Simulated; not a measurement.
# Run report: La2Fe2Se2O3, geometry relaxation (part 1 of 2)

System: La2Fe2Se2O3 (9 atoms in the cell).
Method: DFT PBE+U, scalar-relativistic, plane waves, PAW, Ueff = 4 eV on Fe d, spin-polarised.

The structure derives from a Materials Project entry. Figures and captions count atoms from 1; the log counts them from 0 in places.

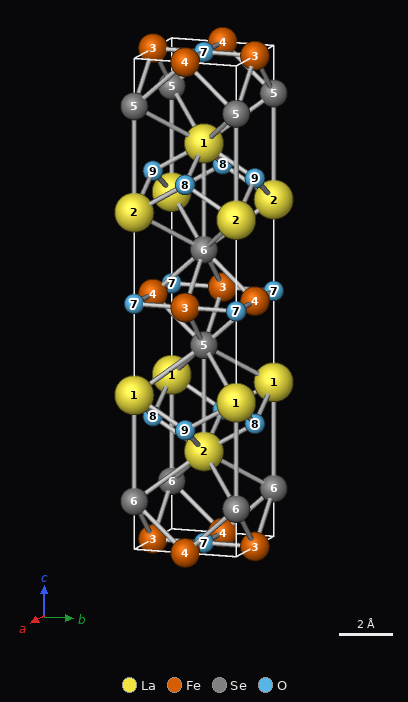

*The input geometry (ball-and-stick view of the cell 2 times as large as that of the calculation, set on its symmetry axes, seen slightly off an axis; atoms are numbered from 1 in the order of the input).*

Summary:

- outcome: converged
- space group (tolerance 0.01 Å): I4/mmm (139)
- electrons treated: 104
- free energy: −34109.6193 eV
- Fermi energy: 11.536 eV
- gap on the k-point mesh: 2.30 eV
- net moment of the cell: 0.00 μB
- integrated absolute moment: 7.53 μB
- pressure: 0.01 GPa
- final volume: 161.21 Å³
- largest force (length of the vector) at the end, held atoms and coordinates included: 0.009 eV/Å
- final cell: a = 9.943 Å, b = 9.943 Å, c = 9.943 Å, α = 156.10°, β = 156.10°, γ = 34.06°
- hardware: 4 threads of Intel Xeon @ 2.50GHz (Skylake/Cascade Lake), 12 GiB of memory available, shared host
- wall time: 2 min (CPU time 7.6 min)
- peak memory: 1.5 GiB

Input file:
```yaml
crystal:
  lattice:
    - [-2.0596758678, 2.0596869668, 9.5000986035]
    - [2.0596758678, -2.0596869668, 9.5000986035]
    - [2.0596758678, 2.0596869668, -9.5000986035]
  atoms:
    - { symbol: La, position: [0.3138580582, 0.3138580582, 0.0] }
    - { symbol: La, position: [0.6861419418, 0.6861419418, 0.0] }
    - { symbol: Fe, position: [0.0, 0.5, 0.5], spin: 3.63 }
    - { symbol: Fe, position: [0.5, 0.0, 0.5], spin: -3.63 }
    - { symbol: Se, position: [0.902504015, 0.902504015, 0.0] }
    - { symbol: Se, position: [0.097495985, 0.097495985, 0.0] }
    - { symbol: O, position: [0.5, 0.5, 0.0] }
    - { symbol: O, position: [0.2500004622, 0.7500004622, 0.5] }
    - { symbol: O, position: [0.7499995378, 0.2499995378, 0.5] }
basis:
  ecutwfc: 420
  ecutrho_ratio: 4
kpoints:
  mp_grid: { grid: [6, 6, 6] }
hamiltonian:
  xc: pbe
  hubbard: { sites: [{ species: Fe, l: d, u_eff: 4.0 }] }
  pseudopotentials: { kind: paw, frozen_core: stored }
scf:
  occupations: { method: gaussian, width: 0.05 }
  lower_state_search: "off"
output:
  forces: true
  stress: true
  eigenvalues: true
  populations: true
magnetization:
  spin_polarized: true
relax:
  f_tol: 0.01
  max_steps: 30
  cell: { stress_tol: 0.05 }
checkpoint:
  read: start.run
  write: ck
  compress: false
  write_wavefunctions: false
  write_every: 100000
```

Launched with:
```bash
dft run input.yaml --threads 4 --pin off --max-ram 10240MiB --backend cpu --events-out ev --progress --plain --runs-dir out
```

Log:
```
Warning: checkpoint.read: spin seed differs: saved e3ad8cfe7209…, current 89a68ac1d47f…; the loaded state replaces the seed-built initial guess (but the starting_ns of a DFT+U solve that opens without the state's occupation matrices), so the run may converge into the producing seed's basin, or, where the symmetry group that follows from this deck's starting moments and starting_ns does not hold the saved magnetisation, lose that magnetisation at its first build. Where atoms have moved since the state was saved, this difference can also decide whether moments are moved with them. A self-consistent run of this deck without the state starts from its starting moments and, under a DFT+U term, its starting_ns
basis.fft_grid_basis auto: the FFT boxes are laid along the combinations [[1, 0, 1], [0, 1, 1], [0, 0, 1]] of the cell's own vectors, 4.119, 4.119 and 9.937 Å long. The dense box has 30×30×72 points. Along the cell's own vectors, as sized, it would have 72×72×72, 5.76 times as many. Of the 8 symmetry operations that the crystal satisfies within crystal.symmetry.tolerance (time reversal apart; of a slab, those that keep its plane) the dense box along the cell's own vectors carries 8, and the one as laid loses 6 of those. basis.fft_grid_basis: typed keeps the cell's own vectors: state it where this run's energies or levels are differenced outside the engine with another run's, or held beside a run that keeps those vectors.
La: projections on atomic orbitals take those of the free atom [Kr 4d10] 4f0 5s2 5p6 5d1 6s2, of charge +0.00 (hamiltonian.pseudopotentials.projection_atoms); the dataset's partial waves leave at most 1.9e-5 of an orbital's norm unspanned inside its sphere
Fe: projections on atomic orbitals take those of the free atom [Ne] 3s2 3p6 3d6 4s2, of charge +0.00 (hamiltonian.pseudopotentials.projection_atoms); the dataset's partial waves leave at most 1.1e-6 of an orbital's norm unspanned inside its sphere
Se: projections on atomic orbitals take those of the free atom [Ar] 3d10 4s2 4p4, of charge +0.00 (hamiltonian.pseudopotentials.projection_atoms); the dataset's partial waves leave at most 2.3e-6 of an orbital's norm unspanned inside its sphere
O: projections on atomic orbitals take those of the free atom [He] 2s2 2p4, of charge +0.00 (hamiltonian.pseudopotentials.projection_atoms); the dataset's partial waves leave at most 1.9e-8 of an orbital's norm unspanned inside its sphere
Engine: dft, x86_64-unknown-linux-gnu
Pseudopotentials: kind: paw
Pseudopotential: La, paw, valence charge 11, recommended cutoff 420 eV (normal), La.paw
Pseudopotential: Fe, paw, valence charge 16, recommended cutoff 420 eV (normal), Fe.paw
Pseudopotential: Se, paw, valence charge 16, recommended cutoff 420 eV (normal), Se.paw
Pseudopotential: O, paw, valence charge 6, recommended cutoff 420 eV (normal), O.paw
Functional definition: PBE
  parameter kappa = 0.804
  parameter beta = 0.06672455060314922
  exchange = pbe_x(kappa = kappa, mu = beta*pi^2/3)
  correlation = pbe_c(beta = beta)
Crystal: 9 atoms, lattice volume = 161.209 Å³
Basis set: ecut = 420 eV, 3179 PW (Γ), FFT grids on a1+a3, a2+a3, a3, exchange–correlation on 60×60×144 points (8 copies of the dense FFT grid, shifted against one another)
Bands: 67, of which v1, the nominal top of the filled ones, is band 52 counted from 1 (51 counted from 0)
Symmetry: 8 space group operations
Space group: Immm (ITA 71), of the structure as read, at distance tolerance 5.4e-5 Å
k-points: 46 of 216
Non-local potential: La, projectors of the file, l = 0: 3, l = 1: 2, l = 2: 2, l = 3: 3
Non-local potential: Fe, projectors of the file, l = 0: 3, l = 1: 2, l = 2: 3, l = 3: 1
Non-local potential: Se, projectors of the file, l = 0: 2, l = 1: 2, l = 2: 3, l = 3: 1
Non-local potential: O, projectors of the file, l = 0: 2, l = 1: 2, l = 2: 1
PAW form: soft (Blöchl's): semilocal exchange-correlation on the pseudo side does not see the compensation charge
PAW one-centre angular grid: La, 590 points (default); XC on 64 Gauss nodes
PAW one-centre angular grid: Fe, 590 points (default); XC on 64 Gauss nodes
PAW one-centre angular grid: Se, 590 points (default); XC on 64 Gauss nodes
PAW one-centre angular grid: O, 110 points (default); XC on 64 Gauss nodes
Initial density: read from a saved state, or passed on in memory by an earlier SCF of this step, an earlier step, the calling program or the single point that the run made first
Starting moments: Σ|m| = 7.26 μB on 2 of 9 sites; this step starts from the density that it was given
Initial wavefunctions: pseudopotential atomic-orbital guess
Functional: x = pbe(κ = 0.804, μ = 0.2195149727645171), c = pbe(β = 0.06672455060314922)
iter 1 solved again at ethr=1.97e-7 eV; its pass at ethr=3.10e-3 eV (dr2=2.05e-4 eV) is discarded
SCF iter   1: F=—  HF=-34109.619244 eV  |F-HF|=—  |Δ(HF+E_count)|=         —  Δρ=4.69e-6 (↑4.69e-6 ↓4.69e-6)  dr2=9.69e-8  dr2_m=9.59e-9  M=0.000 μB ∫|m|=7.529 μB  β_m=0.30  ethr=1.97e-7  ⟨swp⟩=3.5  Hψ=39886  notcnv=0
eigensolver tolerance schedule: the retry pair's looser diagonalisation over-reported the residual by 2114.29 of it (diagonalisation noise at 0.16 of the residual, at the tolerance the schedule requests for it); recorded, not acted on — ethr = c·dr2/N_el stays at c = 1.0e-1
preconditioner: auto → Resta (q_TF=auto, 2.536 Å⁻¹)  ε∞=5.9  [insulator: Δε(μ)=2.304 eV  Ē_g=10.604 eV  σ=0.050 eV  W_gap=1.00  n_scr=50 (ndim 8)  ℏωp=23.4 eV  f_vac=0.000  D(μ)=0.00/eV (n_scr^D=0)  ε∞_Penn≈5.9]
spin=Collinear: Resta preconditioning applied to the charge; magnetization (m = ρ↑ − ρ↓) channel mixes plain (no charge-response kernel on spin).
SCF iter   2: F=—  HF=-34109.619249 eV  |F-HF|=—  |Δ(HF+E_count)|=   5.27e-6  Δρ=3.58e-6 (↑3.58e-6 ↓3.58e-6)  dr2=4.68e-8  dr2_m=6.65e-9  M=0.000 μB ∫|m|=7.529 μB  β_m=0.65  ethr=9.32e-11  ⟨swp⟩=9.2  Hψ=26296  notcnv=0
SCF iter   3: F=-34109.619249 eV  HF=-34109.619249 eV  |F-HF|=1.06e-8  |Δ(HF+E_count)|=   4.54e-8  Δρ=2.61e-6 (↑2.61e-6 ↓2.61e-6)  dr2=2.55e-8  dr2_m=2.26e-9  M=0.000 μB ∫|m|=7.529 μB  ethr=4.50e-11  ⟨swp⟩=2.9  Hψ=17468  notcnv=0
SCF 1 converged in 3 iterations: F = -34109.619249 eV  dr2 = 2.55e-8
  greatest PAW one-centre occupation: 1.004 electrons in one spin orbital (limit 2), on the Fe atom at site 2 (counted from 0), in its partial waves of l = 1
relax step   1: F+E_penalty+E_count = -34109.61924928 eV  Δ(F+E_penalty+E_count) = +0.000e0 eV  max|allowed force component| = 3.783e-3 eV/Å  Δτ_max = 0.0000 Å  P = +0.007 GPa  Ω = 161.209 Å³  (3 SCF iters, dr2 threshold 1.00e-7 eV, accepted)
Crystal: 9 atoms, lattice volume = 161.388 Å³
Initial density: handed on by an earlier stage of this run
Initial wavefunctions: those handed on with the density
iter 1 solved again at ethr=6.95e-8 eV; its pass at ethr=3.10e-3 eV (dr2=7.23e-5 eV) is discarded
SCF iter   1: F=—  HF=-34109.618972 eV  |F-HF|=—  |Δ(HF+E_count)|=         —  Δρ=1.07e-4 (↑1.07e-4 ↓1.07e-4)  dr2=6.71e-5  dr2_m=3.79e-6  M=0.000 μB ∫|m|=7.529 μB  β_m=0.30  ethr=6.95e-8  ⟨swp⟩=2.5  Hψ=30609  notcnv=0
preconditioner: auto → Resta (q_TF=auto, 2.536 Å⁻¹)  ε∞=5.9  [insulator: Δε(μ)=2.304 eV  Ē_g=10.602 eV  σ=0.050 eV  W_gap=1.00  n_scr=50 (ndim 8)  ℏωp=23.4 eV  f_vac=0.000  D(μ)=0.00/eV (n_scr^D=0)  ε∞_Penn≈5.9]
spin=Collinear: Resta preconditioning applied to the charge; magnetization (m = ρ↑ − ρ↓) channel mixes plain (no charge-response kernel on spin).
SCF iter   2: F=—  HF=-34109.618974 eV  |F-HF|=—  |Δ(HF+E_count)|=   2.29e-6  Δρ=7.05e-5 (↑7.05e-5 ↓7.05e-5)  dr2=2.79e-5  dr2_m=2.01e-6  M=0.000 μB ∫|m|=7.529 μB  β_m=0.53  ethr=6.45e-8  ⟨swp⟩=1.9  Hψ=6722  notcnv=0
SCF iter   3: F=—  HF=-34109.618968 eV  |F-HF|=—  |Δ(HF+E_count)|=   5.95e-6  Δρ=2.11e-5 (↑2.11e-5 ↓2.11e-5)  dr2=3.83e-6  dr2_m=1.07e-7  M=0.000 μB ∫|m|=7.529 μB  β_m=0.55  ethr=2.69e-8  ⟨swp⟩=2.0  Hψ=7997  notcnv=0
SCF iter   4: F=—  HF=-34109.618965 eV  |F-HF|=—  |Δ(HF+E_count)|=   3.38e-6  Δρ=9.19e-6 (↑9.19e-6 ↓9.19e-6)  dr2=3.33e-7  dr2_m=2.76e-8  M=0.000 μB ∫|m|=7.529 μB  β_m=0.77  ethr=3.68e-9  ⟨swp⟩=2.0  Hψ=10428  notcnv=0
SCF iter   5: F=—  HF=-34109.618965 eV  |F-HF|=—  |Δ(HF+E_count)|=   1.67e-7  Δρ=5.86e-6 (↑5.85e-6 ↓5.86e-6)  dr2=1.43e-7  dr2_m=8.18e-9  M=0.000 μB ∫|m|=7.529 μB  β_m=0.71  ethr=3.21e-10  ⟨swp⟩=2.0  Hψ=9586  notcnv=0
SCF iter   6: F=—  HF=-34109.618965 eV  |F-HF|=—  |Δ(HF+E_count)|=   2.17e-9  Δρ=2.78e-6 (↑2.78e-6 ↓2.78e-6)  dr2=1.71e-8  dr2_m=3.72e-9  M=0.000 μB ∫|m|=7.529 μB  β_m=0.86  ethr=1.37e-10  ⟨swp⟩=2.0  Hψ=10764  notcnv=0
SCF iter   7: F=—  HF=-34109.618965 eV  |F-HF|=—  |Δ(HF+E_count)|=   2.31e-8  Δρ=1.61e-6 (↑1.61e-6 ↓1.61e-6)  dr2=7.67e-9  dr2_m=1.19e-9  M=0.000 μB ∫|m|=7.529 μB  β_m=0.83  ethr=7.67e-12  ⟨swp⟩=5.6  Hψ=22872  notcnv=0
SCF iter   8: F=-34109.618965 eV  HF=-34109.618965 eV  |F-HF|=2.10e-9  |Δ(HF+E_count)|=   3.49e-9  Δρ=8.57e-7 (↑8.57e-7 ↓8.57e-7)  dr2=3.22e-9  dr2_m=2.07e-10  M=0.000 μB ∫|m|=7.529 μB  ethr=7.38e-12  ⟨swp⟩=4.3  Hψ=20826  notcnv=0
SCF 2 converged in 8 iterations: F = -34109.618965 eV  dr2 = 3.22e-9
relax step   2: F+E_penalty+E_count = -34109.61896484 eV  Δ(F+E_penalty+E_count) = +2.844e-4 eV  max|allowed force component| = 1.145e-2 eV/Å  Δτ_max = 0.0022 Å  P = -0.050 GPa  Ω = 161.388 Å³  energy of the carried Pulay correction = -2.760e-4 eV  (8 SCF iters, dr2 threshold 7.98e-9 eV, rejected (line search))
Crystal: 9 atoms, lattice volume = 161.215 Å³
iter 1 solved again at ethr=5.50e-8 eV; its pass at ethr=3.10e-3 eV (dr2=5.72e-5 eV) is discarded
SCF iter   1: F=—  HF=-34109.619264 eV  |F-HF|=—  |Δ(HF+E_count)|=         —  Δρ=8.65e-5 (↑8.65e-5 ↓8.65e-5)  dr2=5.77e-5  dr2_m=1.11e-6  M=0.000 μB ∫|m|=7.528 μB  β_m=0.30  ethr=5.50e-8  ⟨swp⟩=2.1  Hψ=29694  notcnv=0
spin=Collinear: Resta preconditioning applied to the charge; magnetization (m = ρ↑ − ρ↓) channel mixes plain (no charge-response kernel on spin).
SCF iter   2: F=—  HF=-34109.619263 eV  |F-HF|=—  |Δ(HF+E_count)|=   1.48e-6  Δρ=5.87e-5 (↑5.87e-5 ↓5.87e-5)  dr2=2.67e-5  dr2_m=5.88e-7  M=0.000 μB ∫|m|=7.528 μB  β_m=0.57  ethr=5.50e-8  ⟨swp⟩=1.6  Hψ=6268  notcnv=0
SCF iter   3: F=—  HF=-34109.619257 eV  |F-HF|=—  |Δ(HF+E_count)|=   5.33e-6  Δρ=1.79e-5 (↑1.79e-5 ↓1.79e-5)  dr2=2.86e-6  dr2_m=3.24e-8  M=0.000 μB ∫|m|=7.528 μB  β_m=0.55  ethr=2.57e-8  ⟨swp⟩=2.0  Hψ=7804  notcnv=0
SCF iter   4: F=—  HF=-34109.619254 eV  |F-HF|=—  |Δ(HF+E_count)|=   3.47e-6  Δρ=6.75e-6 (↑6.75e-6 ↓6.75e-6)  dr2=2.20e-7  dr2_m=7.39e-9  M=0.000 μB ∫|m|=7.528 μB  β_m=0.75  ethr=2.75e-9  ⟨swp⟩=2.0  Hψ=10197  notcnv=0
SCF iter   5: F=—  HF=-34109.619254 eV  |F-HF|=—  |Δ(HF+E_count)|=   5.58e-8  Δρ=4.64e-6 (↑4.64e-6 ↓4.64e-6)  dr2=1.11e-7  dr2_m=7.75e-10  M=0.000 μB ∫|m|=7.528 μB  β_m=0.64  ethr=2.12e-10  ⟨swp⟩=2.0  Hψ=10821  notcnv=0
SCF iter   6: F=—  HF=-34109.619254 eV  |F-HF|=—  |Δ(HF+E_count)|=   2.38e-8  Δρ=1.03e-6 (↑1.03e-6 ↓1.03e-6)  dr2=5.80e-9  dr2_m=9.88e-11  M=0.000 μB ∫|m|=7.528 μB  β_m=0.71  ethr=1.07e-10  ⟨swp⟩=2.1  Hψ=10785  notcnv=0
SCF iter   7: F=—  HF=-34109.619254 eV  |F-HF|=—  |Δ(HF+E_count)|=   1.59e-9  Δρ=3.76e-7 (↑3.76e-7 ↓3.74e-7)  dr2=9.06e-10  dr2_m=2.72e-11  M=0.000 μB ∫|m|=7.528 μB  β_m=0.73  ethr=5.57e-12  ⟨swp⟩=2.0  Hψ=10408  notcnv=0
SCF iter   8: F=—  HF=-34109.619254 eV  |F-HF|=—  |Δ(HF+E_count)|=  1.89e-10  Δρ=1.99e-7 (↑1.99e-7 ↓1.98e-7)  dr2=1.62e-10  dr2_m=7.55e-12  M=0.000 μB ∫|m|=7.528 μB  β_m=0.78  ethr=1.00e-12  ⟨swp⟩=2.0  Hψ=10783  notcnv=0
SCF iter   9: F=-34109.619254 eV  HF=-34109.619254 eV  |F-HF|=4.37e-11  |Δ(HF+E_count)|=  1.46e-11  Δρ=1.24e-7 (↑1.24e-7 ↓1.23e-7)  dr2=7.79e-11  dr2_m=1.67e-12  M=0.000 μB ∫|m|=7.528 μB  ethr=1.00e-12  ⟨swp⟩=5.0  Hψ=21276  notcnv=0
SCF 3 converged in 9 iterations: F = -34109.619254 eV  dr2 = 7.79e-11
relax step   3: F+E_penalty+E_count = -34109.61925385 eV  Δ(F+E_penalty+E_count) = -4.575e-6 eV  max|allowed force component| = 8.869e-3 eV/Å  Δτ_max = 0.0006 Å  P = +0.009 GPa  Ω = 161.215 Å³  energy of the carried Pulay correction = -1.499e-5 eV  (9 SCF iters, accepted)
Initial wavefunctions: pseudopotential atomic-orbital guess (no wavefunctions were taken with the density)
iter 1 solved again at ethr=1.78e-7 eV; its pass at ethr=3.10e-3 eV (dr2=1.86e-4 eV) is discarded
SCF iter   1: F=—  HF=-34109.619225 eV  |F-HF|=—  |Δ(HF+E_count)|=         —  Δρ=3.44e-5 (↑3.44e-5 ↓1.92e-5)  dr2=9.72e-8  dr2_m=8.49e-8  M=0.000 μB ∫|m|=7.528 μB  β_m=0.30  ethr=1.78e-7  ⟨swp⟩=3.6  Hψ=39963  notcnv=0
eigensolver tolerance schedule: the retry pair's looser diagonalisation over-reported the residual by 1909.19 of it (diagonalisation noise at 0.12 of the residual, at the tolerance the schedule requests for it); recorded, not acted on — ethr = c·dr2/N_el stays at c = 1.0e-1
preconditioner: auto → Resta (q_TF=auto, 2.536 Å⁻¹)  ε∞=5.9  [insulator: Δε(μ)=2.302 eV  Ē_g=10.604 eV  σ=0.050 eV  W_gap=1.00  n_scr=50 (ndim 8)  ℏωp=23.4 eV  f_vac=0.000  D(μ)=0.00/eV (n_scr^D=0)  ε∞_Penn≈5.9]
spin=Collinear: Resta preconditioning applied to the charge; magnetization (m = ρ↑ − ρ↓) channel mixes plain (no charge-response kernel on spin).
SCF iter   2: F=—  HF=-34109.619254 eV  |F-HF|=—  |Δ(HF+E_count)|=   2.83e-5  Δρ=2.42e-5 (↑2.42e-5 ↓1.36e-5)  dr2=4.79e-8  dr2_m=4.16e-8  M=0.000 μB ∫|m|=7.528 μB  β_m=0.65  ethr=9.34e-11  ⟨swp⟩=2.9  Hψ=11144  notcnv=0
SCF iter   3: F=—  HF=-34109.619285 eV  |F-HF|=—  |Δ(HF+E_count)|=   3.12e-5  Δρ=4.51e-7 (↑4.51e-7 ↓4.44e-7)  dr2=7.53e-10  dr2_m=1.53e-11  M=0.000 μB ∫|m|=7.528 μB  β_m=0.54  ethr=4.61e-11  ⟨swp⟩=2.0  Hψ=8983  notcnv=0
SCF iter   4: F=-34109.619285 eV  HF=-34109.619285 eV  |F-HF|=3.20e-10  |Δ(HF+E_count)|=   1.54e-9  Δρ=1.40e-7 (↑1.36e-7 ↓1.40e-7)  dr2=3.36e-11  dr2_m=6.08e-12  M=0.000 μB ∫|m|=7.528 μB  ethr=1.00e-12  ⟨swp⟩=7.0  Hψ=24581  notcnv=0
SCF 4 converged in 4 iterations: F = -34109.619285 eV  dr2 = 3.36e-11
  greatest PAW one-centre occupation: 1.004 electrons in one spin orbital (limit 2), on the Fe atom at site 3 (counted from 0), in its partial waves of l = 1
relax step   4: F+E_penalty+E_count = -34109.61928484 eV  Δ(F+E_penalty+E_count) = -3.099e-5 eV  max|allowed force component| = 8.875e-3 eV/Å  Δτ_max = 0.0000 Å  P = +0.009 GPa  Ω = 161.215 Å³  stress off target by 9.58e-3 GPa  SCF on the basis re-selected at this cell (its energy is not comparable with the rows above)  (4 SCF iters)
```

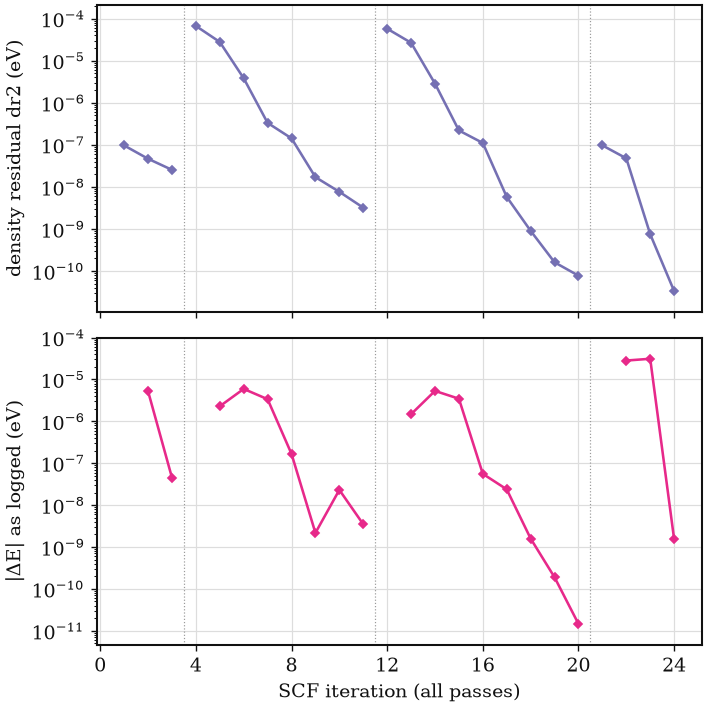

*Convergence of the self-consistent field: density residual dr2 and size of the energy change against the SCF iteration. The dotted lines part the SCF passes of the relaxation: geometry steps, rejected trials and re-solves on a re-selected basis.*

The passes take 3, 8, 9 and 4 iterations.
